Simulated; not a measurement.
**Energy of TiAl along a strain of the cell**

System: TiAl (P4/mmm, 2 atoms in the cell).
Method: DFT PBEsol, scalar-relativistic, plane waves, PAW, no spin polarisation.

The 8 runs differ only in the geometry, by a strain of the cell at fixed fractional positions. Against run 4, the strain is εxx = η, εyy = η and εzz = −0.98 η. The structure derives from an entry of the Crystallography Open Database.

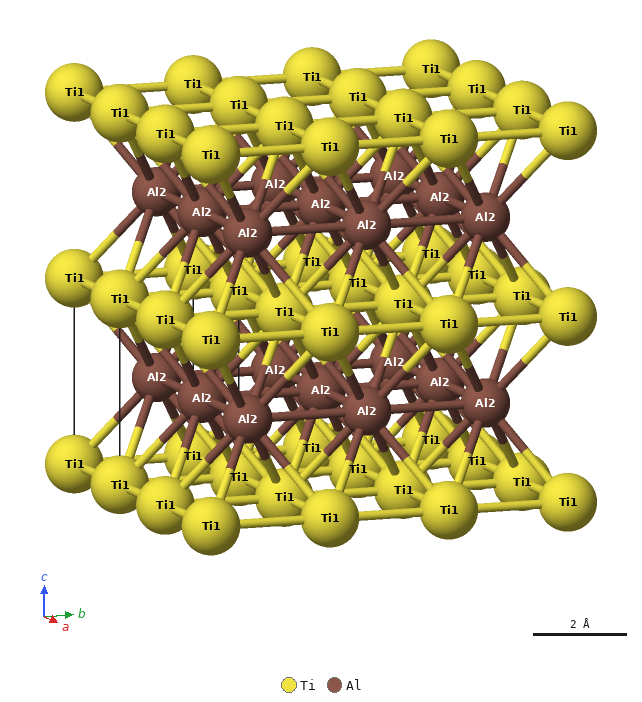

Figure 1. The structure of run 4 (ball-and-stick view of the cell of the calculation, repeated 3 × 3 × 2, seen slightly off an axis; atoms are numbered from 1 in the order of the input).

## Input of run 4
```yaml
crystal:
  lattice:
    - [2.7601, 0.0, 0.0]
    - [0.0, 2.7601, 0.0]
    - [0.0, 0.0, 4.0892]
  atoms:
    - { symbol: Ti, position: [0.0, 0.0, 0.0] }
    - { symbol: Al, position: [0.5, 0.5, 0.5] }
basis:
  ecutwfc: 520.0
kpoints:
  mp_grid: { grid: [16, 16, 12] }
hamiltonian:
  xc: pbesol
scf:
  occupations: { method: gaussian, width: 0.15 }
output:
  forces: true
  stress: true
  eigenvalues: true
```

Command:
```bash
dft run input.yaml --threads 1 --pin off --max-ram 2048MiB --backend cpu --events-out ev --progress --plain --runs-dir out
```

Run 5 differs from it as follows:
```diff
-    - [2.7601, 0.0, 0.0]
-    - [0.0, 2.7601, 0.0]
-    - [0.0, 0.0, 4.0892]
+    - [2.8299, 0.0, 0.0]
+    - [0.0, 2.8299, 0.0]
+    - [0.0, 0.0, 3.9882]
```

## Results, with one run withheld

```tsv
run	strain parameter η (%)	free energy per atom, from the lowest run given (meV)	pressure (GPa)
1	−3.7966	46.82	7.14
2	−2.5324	24.53	5.11
3	−1.2674	9.06	3.27
4	0.0000	0.00	1.57
5	2.5299	?	?
6	3.7974	6.54	−2.82
7	5.0615	17.53	−4.08
8	6.3290	32.04	−5.22
```

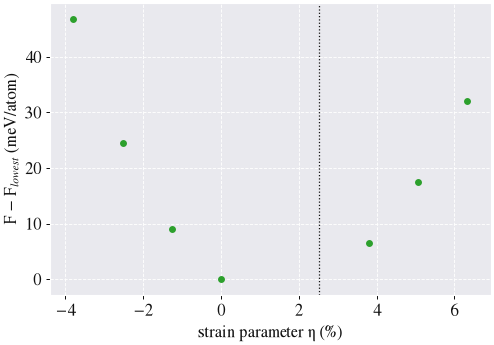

Figure 2. Free energy per atom of the runs given; the dotted line marks run 5.

Fit the runs given and predict run 5.

A cubic polynomial in the coordinate, fitted to the 7 runs given, misses them by at most 0.14 meV per atom. With x = η − 1.0845, it reads F = −2.7478 − 0.78015 x + 1.678 x² − 0.050286 x³ (meV per atom). At run 5 it gives −0.52 meV per atom, and the run itself gives −0.59. The fit has its minimum at η = 1.3194 %.

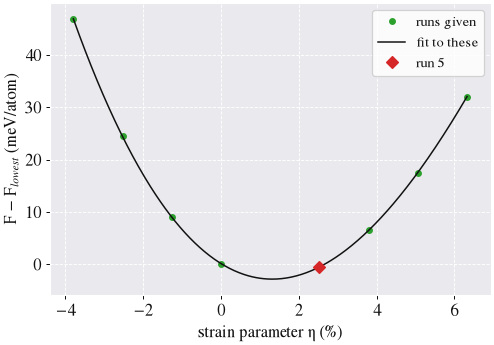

Figure 3. The fit and the withheld run.

## Output, shortened to warnings, some set-up lines, iterations and results (run 5)
```
Basis set: ecut = 520 eV, 855 PW (Γ), exchange–correlation on 48×48×60 points (8 copies of the dense FFT grid, shifted against one another)
Symmetry: 16 space group operations
k-points: 315 of 3072
Initial density: superposition of atomic densities (neutral atoms: chi_scale 0, normalization atom), corrected by the library's trained network
[...]
SCF iter   1: F=—  HF=-2999.274448 eV  |F-HF|=—  |Δ(HF+E_count)|=         —  Δρ=4.04e-3  dr2=4.19e-3  ethr=1.77e-3  ⟨swp⟩=5.0  Hψ=18813  notcnv=0
SCF iter   2: F=—  HF=-2999.273410 eV  |F-HF|=—  |Δ(HF+E_count)|=   1.04e-3  Δρ=2.01e-3  dr2=1.87e-3  ethr=2.80e-5  ⟨swp⟩=1.7  Hψ=7231  notcnv=0
SCF iter   3: F=—  HF=-2999.272981 eV  |F-HF|=—  |Δ(HF+E_count)|=   4.28e-4  Δρ=3.95e-4  dr2=4.46e-5  ethr=1.25e-5  ⟨swp⟩=2.1  Hψ=4857  notcnv=0
SCF iter   4: F=—  HF=-2999.272958 eV  |F-HF|=—  |Δ(HF+E_count)|=   2.35e-5  Δρ=1.19e-4  dr2=3.83e-6  ethr=2.97e-7  ⟨swp⟩=2.1  Hψ=5047  notcnv=0
SCF iter   5: F=—  HF=-2999.272958 eV  |F-HF|=—  |Δ(HF+E_count)|=   1.72e-7  Δρ=2.63e-5  dr2=1.29e-7  ethr=2.55e-8  ⟨swp⟩=1.3  Hψ=3962  notcnv=0
SCF iter   6: F=-2999.272958 eV  HF=-2999.272958 eV  |F-HF|=5.72e-10  |Δ(HF+E_count)|=   1.81e-8  Δρ=2.88e-6  dr2=8.52e-10  ethr=6.67e-10  ⟨swp⟩=4.2  Hψ=10788  notcnv=0
SCF 1 converged in 6 iterations: F = -2999.272958 eV  dr2 = 8.52e-10
SCF converged after 6 iterations
Free energy (F): -2999.272958 eV
Harris-Foulkes:  -2999.272958 eV  (|F-HF|=5.72e-10)
Internal energy: -2999.252583 eV  (E = F + TS)
E sigma→0 (E₀):  -2999.262771 eV
Entropy (-TS):   -0.020374 eV (-10.187 meV/atom)
Fermi energy:    11.093793 eV
--- Per-component energies (eV) ---
  E_band       = -161.788766
  E_kinetic    = 296.860901
  E_local      = -1063.657440  (includes V_loc(G=0)·N_el)
  E_nonlocal   = 20.513276
  E_hartree    = 455.471217
  E_xc         = -136.788363
  E_vxc        = -151.553118  (∫ρ·V_xc dr)
  E_paw        = -1477.859107  (= ΣΔE_a)
  E_vpaw       = -174.894535  (= ΣTr[D̂ρ^β])
  E_aug_tail   = 0.000053  (compensation charges beyond the density's cutoff)
  E_ewald      = -1093.951643
  E_core_change = 0.158523  (= ΣΔE_core)
  E_smearing   = -0.020374  (= −TS)
  E_closure    = 0.000000  (closes the sum)
  Σ components = -2999.272958   (vs F -2999.272958, Δ=0.00e0)
--- Forces (eV/Å), atoms counted from 1 ---
  atom   1  Ti    -0.00000000    -0.00000000     0.00000000
  atom   2  Al     0.00000000    -0.00000000     0.00000000
  max |Σ_I F_I| component: 2.96e-31 eV/Å
--- Stress (GPa, compression-positive) ---
       -2.090137       0.000000       0.000000
        0.000000      -2.090137       0.000000
        0.000000       0.000000      -0.144307
  P = ⅓ Tr σ = -1.4415 GPa (-14.415 kbar)
```

Timing: 8 timed runs behind this (PBEsol single point; inputs of 2 atoms) took 3.6 to 4.9 s of wall time each (median 3.8 s), on one thread of Intel Xeon 6975P-C (Granite Rapids). The hosts were shared, so the times are rough. The program was a development build.
